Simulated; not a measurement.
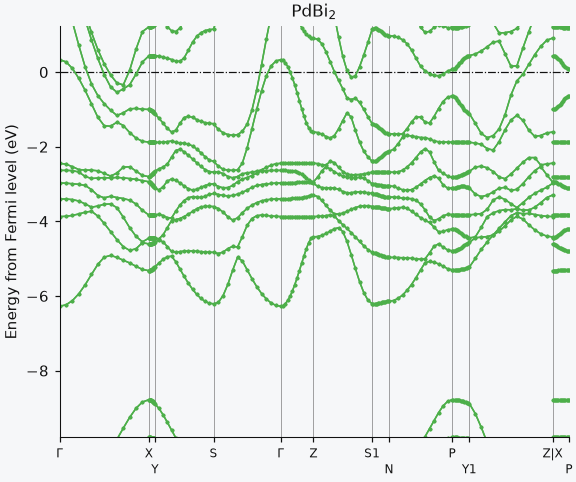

Band structure. Energies are counted from the Fermi level.

What lattice type does the k path imply?

Answer. A body-centred tetragonal lattice: the path Γ–X–Y–S–Γ–Z–S1–N–P–Y1–Z|X–P runs through the special points of its Brillouin zone.

Structure: PdBi2, space group I4/mmm, 3 atoms in the primitive cell.

Level of theory: PBE, built-in PAW, spin-orbit coupling, no magnetisation, 11×11×11 k mesh, Fermi-Dirac smearing of 0.05 eV.

Is there a gap at the Fermi level?

Answer. A metal: bands cross the Fermi level along this path.

Which levels at P lie nearest to the Fermi level?

Answer. At P the nearest levels lie 0.64 eV below and 0.07 eV above the Fermi level.

Run time: the PBE band structure with spin-orbit coupling behind this (3 atoms in its input) needed 2.8 min of wall time on 2 threads of Arm Neoverse V1, with a peak memory of 1.1 GiB. The host was shared, and the program was a development build.
